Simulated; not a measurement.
**Run report: Sr$_{2}$SeS, single-point calculation**

The run: single-point calculation of Sr$_{2}$SeS (P-1, 4 atoms in the cell). Method and program: DFT LDA, scalar-relativistic, plane waves, PAW, no spin polarisation.

The structure derives from a Materials Project entry. Figures and captions count atoms from 1; the log counts them from 0 in places.

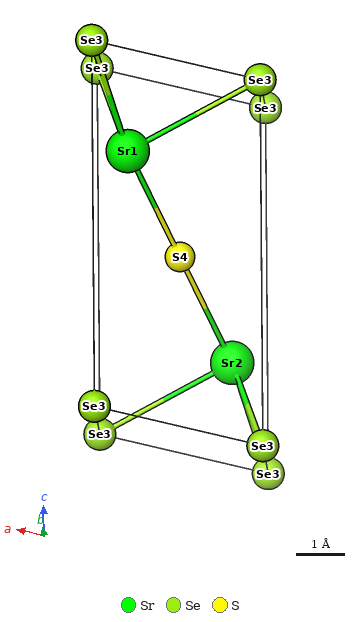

**Figure 1.** The structure (ball-and-stick view of the cell of the calculation, set on other vectors, seen at an oblique angle; atoms are numbered from 1 in the order of the input). Near neighbours in the crystal (not all of them lie inside the picture): Sr has 3 S at 2.84 to 3.11 Å and 3 Se at 2.92 to 3.18 Å; Se has 6 Sr at 2.92 to 3.18 Å; S has 6 Sr at 2.84 to 3.11 Å.

Input:
```yaml
crystal:
  lattice:
    - [2.05031992, 1.1837527577, 7.4331819673]
    - [-2.05031992, 1.1837527577, 7.4331819673]
    - [0.0, -2.3675055154, 7.4331819673]
  atoms:
    - { symbol: Sr, position: [0.2003140077, 0.2939750009, 0.2471445043] }
    - { symbol: Sr, position: [0.7996859923, 0.7060249991, 0.7528554957] }
    - { symbol: Se, position: [0.0, 0.0, 0.0] }
    - { symbol: S, position: [0.5, 0.5, 0.5] }
basis:
  ecutwfc: 420
kpoints:
  mp_grid: { grid: [9, 9, 9] }
hamiltonian:
  xc: lda
  pseudopotentials: { kind: paw }
scf:
  occupations: { method: gaussian, width: 0.05 }
output:
  forces: true
  stress: true
  eigenvalues: true
  write_density: true
  write_potential: true
  elf: true
  volumetric_format: npy
```

Run on 1 thread of Arm Neoverse N1, 98 GiB of memory available, shared host.

Launch command:
```bash
dft run input.yaml --threads 1 --pin off --max-ram 2048MiB --backend cpu --events-out ev --progress --plain --runs-dir out
```

Log:
```
basis.fft_grid_basis auto: the FFT boxes are laid along the combinations [[1, -1, 0], [0, 1, 0], [0, -1, 1]] of the cell's own vectors, 4.101, 7.801 and 4.101 Å long. The dense box has 30×54×30 points. Along the cell's own vectors, as sized, it would have 54×54×54, 3.24 times as many. basis.fft_grid_basis: typed keeps the cell's own vectors: state it where this run's energies or levels are differenced outside the engine with another run's, or held beside a run that keeps those vectors. Those combinations have planes normal to reciprocal vector 3, as the cell's own vectors have. Each planar average written beside output.write_density, output.write_potential has a row for each plane of the box: 30. The volumetric files lie along those combinations, not along the cell's own vectors: a cube or XSF file states them, and fields.json those of NumPy files.
Engine: dft, aarch64-unknown-linux-gnu
Pseudopotentials: kind: paw
Pseudopotential: Sr, paw, valence charge 10, recommended cutoff 420 eV (normal), Sr.paw
Pseudopotential: Se, paw, valence charge 16, recommended cutoff 420 eV (normal), Se.paw
Pseudopotential: S, paw, valence charge 6, recommended cutoff 420 eV (normal), S.paw
Functional definition: SPW92
  exchange = slater_x
  correlation = pw_c
Crystal: 4 atoms, lattice volume = 108.245 Å³
Basis set: ecut = 420 eV, 2077 PW (Γ), FFT grids on a1−a2, a2, −a2+a3
Bands: 26, of which v1, the nominal top of the filled ones, is band 21 counted from 1 (20 counted from 0)
Symmetry: 2 space group operations
Space group: P-1 (ITA 2), of the structure as read, at distance tolerance 4.8e-5 Å
k-points: 365 of 729
Non-local potential: Sr, projectors of the file, l = 0: 3, l = 1: 2, l = 2: 2
Non-local potential: Se, projectors of the file, l = 0: 2, l = 1: 2, l = 2: 3, l = 3: 1
Non-local potential: S, projectors of the file, l = 0: 2, l = 1: 2, l = 2: 2
PAW form: soft (Blöchl's): semilocal exchange-correlation on the pseudo side does not see the compensation charge
PAW frozen core: Sr, regenerated for the run's functional, and the local potential with it (the file was generated under x = pbe(κ = 0.804, μ = 0.2195149727645171), c = pbe(β = 0.06672455060314922))
PAW frozen core: Se, regenerated for the run's functional, and the local potential with it (the file was generated under x = pbe(κ = 0.804, μ = 0.2195149727645171), c = pbe(β = 0.06672455060314922))
PAW frozen core: S, regenerated for the run's functional, and the local potential with it (the file was generated under x = pbe(κ = 0.804, μ = 0.2195149727645171), c = pbe(β = 0.06672455060314922))
PAW one-centre angular grid: Sr, 110 points (default); XC on 64 Gauss nodes
PAW one-centre angular grid: Se, 590 points (default); XC on 64 Gauss nodes
PAW one-centre angular grid: S, 110 points (default); XC on 64 Gauss nodes
Initial density: superposition of atomic densities (neutral atoms: chi_scale 0, normalization atom), corrected by the library's trained network
Initial wavefunctions: pseudopotential atomic-orbital guess
Functional: x = slater, c = lda
SCF iter   1: F=—  HF=-13149.911075 eV  |F-HF|=—  |Δ(HF+E_count)|=         —  Δρ=5.26e-3  dr2=2.93e-2  ethr=1.77e-3  ⟨swp⟩=10.7  Hψ=56662  notcnv=0
preconditioner: auto → Resta (q_TF=auto, 2.330 Å⁻¹)  ε∞=2.9  [insulator: Δε(μ)=1.675 eV  Ē_g=13.558 eV  σ=0.050 eV  W_gap=1.00  n_scr=28 (ndim 8)  ℏωp=18.9 eV  f_vac=0.000  D(μ)=0.00/eV (n_scr^D=0)  ε∞_Penn≈2.9]
SCF iter   2: F=—  HF=-13149.904551 eV  |F-HF|=—  |Δ(HF+E_count)|=   6.52e-3  Δρ=2.67e-3  dr2=4.94e-3  ethr=6.98e-5  ⟨swp⟩=2.1  Hψ=14988  notcnv=0  defer=117
SCF iter   3: F=—  HF=-13149.903594 eV  |F-HF|=—  |Δ(HF+E_count)|=   9.57e-4  Δρ=6.54e-4  dr2=3.76e-4  ethr=1.18e-5  ⟨swp⟩=1.8  Hψ=10708  notcnv=0  defer=117
SCF iter   4: F=—  HF=-13149.903553 eV  |F-HF|=—  |Δ(HF+E_count)|=   4.07e-5  Δρ=8.49e-5  dr2=6.91e-6  ethr=8.94e-7  ⟨swp⟩=2.9  Hψ=17279  notcnv=0  defer=118
SCF iter   5: F=—  HF=-13149.903552 eV  |F-HF|=—  |Δ(HF+E_count)|=   1.02e-6  Δρ=3.58e-5  dr2=1.55e-6  ethr=1.65e-8  ⟨swp⟩=2.0  Hψ=16791  notcnv=0  defer=118
SCF iter   6: F=—  HF=-13149.903552 eV  |F-HF|=—  |Δ(HF+E_count)|=   2.03e-7  Δρ=1.29e-5  dr2=1.27e-7  ethr=3.70e-9  ⟨swp⟩=2.0  Hψ=16790  notcnv=0  defer=118
SCF iter   7: F=-13149.903552 eV  HF=-13149.903552 eV  |F-HF|=1.24e-9  |Δ(HF+E_count)|=   8.36e-8  Δρ=2.16e-6  dr2=6.05e-9  ethr=2.38e-10  ⟨swp⟩=14.6  Hψ=70588  notcnv=0
SCF 1 converged in 7 iterations: F = -13149.903552 eV  dr2 = 6.05e-9
  greatest PAW one-centre occupation: 1.000 electrons in one spin orbital (limit 2), on the Se atom at site 2 (counted from 0), in its partial waves of l = 2
```

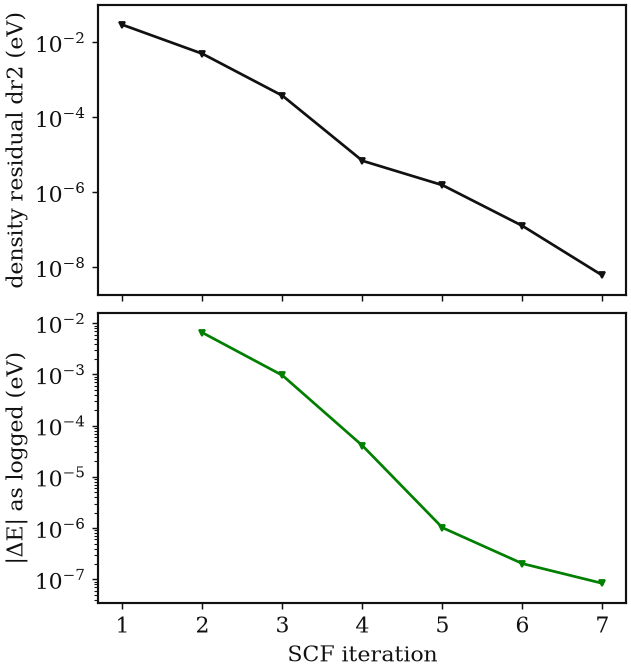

**Figure 2.** Convergence of the self-consistent field: density residual dr2 and size of the energy change against the SCF iteration. The residual falls at every step.

```
SCF converged after 7 iterations
Free energy (F): -13149.903552 eV
Harris-Foulkes:  -13149.903552 eV  (|F-HF|=1.24e-9)
Internal energy: -13149.903552 eV  (E = F + TS)
E sigma→0 (E₀):  -13149.903552 eV
Fermi energy:    7.861195 eV
--- Per-component energies (eV) ---
  E_band       = -553.662828
  E_kinetic    = 723.347326
  E_local      = -4219.292242  (includes V_loc(G=0)·N_el)
  E_nonlocal   = -148.570809
  E_hartree    = 1741.556882
  E_xc         = -546.794043
  E_vxc        = -514.772396  (∫ρ·V_xc dr)
  E_paw        = -7589.339812  (= ΣΔE_a)
  E_vpaw       = 122.509763  (= ΣTr[D̂ρ^β])
  E_aug_tail   = -0.000612  (compensation charges beyond the density's cutoff)
  E_ewald      = -3113.769073
  E_core_change = 2.958831  (= ΣΔE_core)
  E_smearing   = -0.000000  (= −TS)
  E_closure    = 0.000000  (closes the sum)
  Σ components = -13149.903552   (vs F -13149.903552, Δ=0.00e0)
--- Forces (eV/Å), atoms counted from 1 ---
  atom   1  Sr     0.65262918    -0.00096515     0.03132249
  atom   2  Sr    -0.65262918     0.00096515    -0.03132249
  atom   3  Se     0.00000000     0.00000000     0.00000000
  atom   4  S      0.00000000     0.00000000     0.00000000
  max |Σ_I F_I| component: 0.00e0 eV/Å
--- Stress (GPa, compression-positive) ---
        2.569420      -0.147645      -0.013698
       -0.147645       2.241203       0.694146
       -0.013698       0.694146      -2.923271
  P = ⅓ Tr σ = 0.6291 GPa (6.291 kbar)
--- Band table (eV; the first three rows and the last of 365) ---
  k-point 0: bands = ["-38.9131", "-38.9114", "-38.9062", "-38.8875", "-38.8854", "-26.7432", "-26.7283", "-9.1959", "-8.7597", "-8.7577", "-8.7475", "-8.7448", "-8.7362", "-4.5478", "-3.6324", "3.7395", "5.7045", "5.8067", "6.3876", "6.9020", "7.0055", "9.5028", "10.5914", "10.8995", "10.9782", "11.5119"]
  k-point 1: bands = ["-38.9131", "-38.9114", "-38.9062", "-38.8875", "-38.8854", "-26.7403", "-26.7264", "-9.1651", "-8.8007", "-8.7899", "-8.7679", "-8.7548", "-8.7448", "-4.4506", "-3.6719", "3.9058", "5.6173", "5.7764", "6.1663", "6.4698", "6.8446", "9.7624", "10.7593", "11.0180", "11.2086", "11.7853"]
  k-point 2: bands = ["-38.9131", "-38.9114", "-38.9063", "-38.8875", "-38.8854", "-26.7329", "-26.7216", "-9.0874", "-8.9296", "-8.8835", "-8.7920", "-8.7765", "-8.7476", "-4.2293", "-3.7503", "4.3029", "5.1354", "5.6233", "5.7666", "6.0283", "6.5933", "10.0658", "10.7007", "11.2766", "11.9296", "12.0002"]
  k-point 364: bands = ["-38.9131", "-38.9114", "-38.9062", "-38.8874", "-38.8854", "-26.7187", "-26.7129", "-9.1549", "-9.0839", "-8.8867", "-8.8258", "-8.8111", "-8.7728", "-3.9967", "-3.7378", "4.3468", "4.6601", "5.2144", "5.6118", "5.7364", "6.2297", "9.4619", "10.6659", "12.1384", "12.7621", "13.1230"]
```

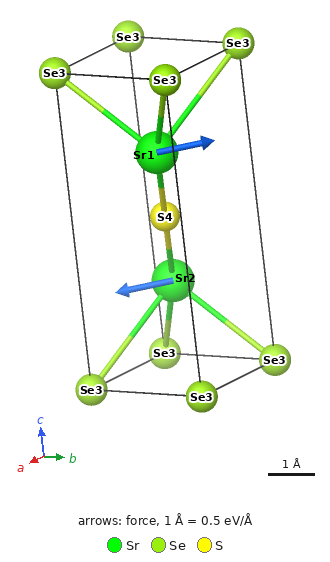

**Figure 3.** Forces on the atoms as blue arrows (ball-and-stick view of the cell of the calculation, set on other vectors, seen slightly off an axis; atoms are numbered from 1 in the order of the input). The largest act on Sr1, Sr2 (0.65 eV/Å). The geometry is not a stationary point of this energy.

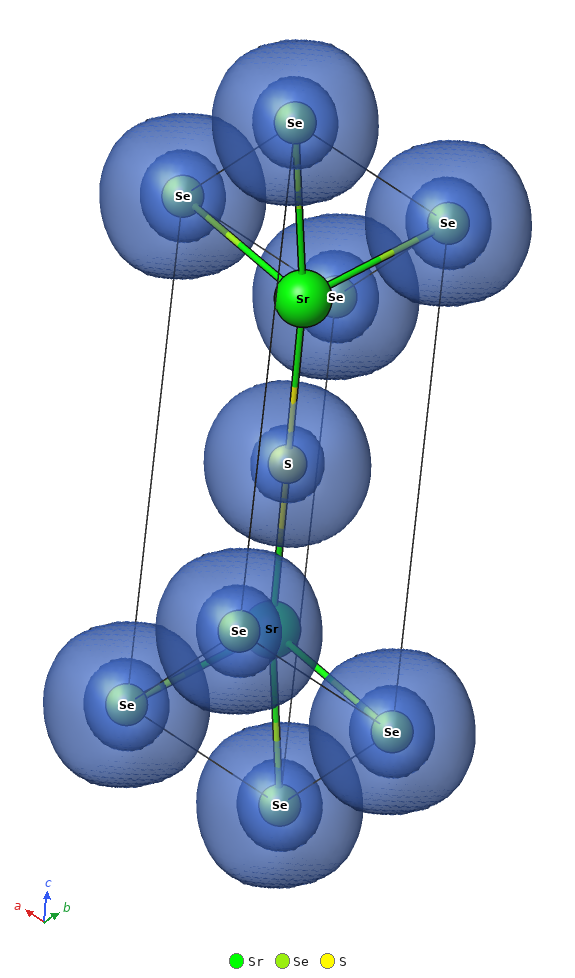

**Figure 4.** Isosurface of the electron localisation function at 0.75 (blue), seen at an oblique angle. Core shells and regions of very low density are left out. Sticks mark near contacts. The outline is the cell set on symmetry axes. Along the contacts the grid gives the following. Sr–S (2.84 Å): the ELF peaks at about 0.85 in the valence shell of S, 0.9 Å from its nucleus, and drops to about 0.15 between the two atoms (ionic bonding with no shared pair). Core electrons are frozen (PAW), so the fields are smoothed inside the atomic spheres.

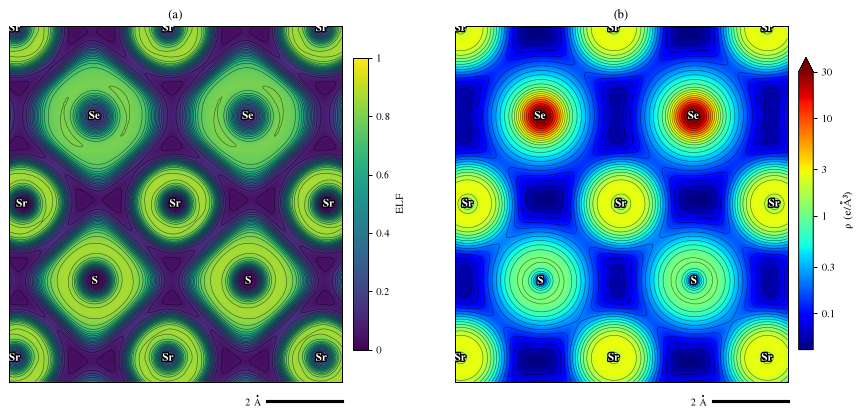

**Figure 5.** (a) ELF; (b) valence charge density (pseudo) on the (101̄) plane of the conventional cell. Sr–Se (3.06 Å): ρ is about 0.18 e/Å³ halfway; the ELF peaks at about 0.80 in the valence shell of Se, 0.9 Å from its nucleus, and drops to about 0.10 between the two atoms (a largely ionic contact). Sr–Se (3.18 Å): ρ at the midpoint is about 0.14 e/Å³; the ELF peaks at about 0.80 in the valence shell of Se, 0.9 Å from its nucleus, and drops to about 0.10 between the two atoms, as expected for ionic bonding with no shared pair. Away from the nuclei the density in this plane falls to 0.04 e/Å³ at its lowest. The strong features right at Sr lie inside the PAW spheres (semicore, d or f shells) and say nothing about bonding.

Summary:

```tsv
quantity	value
outcome	converged
space group (tolerance 0.01 Å)	P-1 (2)
electrons treated	42
free energy	−13149.9036 eV
Fermi energy	7.861 eV
gap on the k-point mesh	1.71 eV
pressure	0.63 GPa
largest force (length of the vector)	0.653 eV/Å
wall time	2.2 min
peak memory	0.87 GiB
```
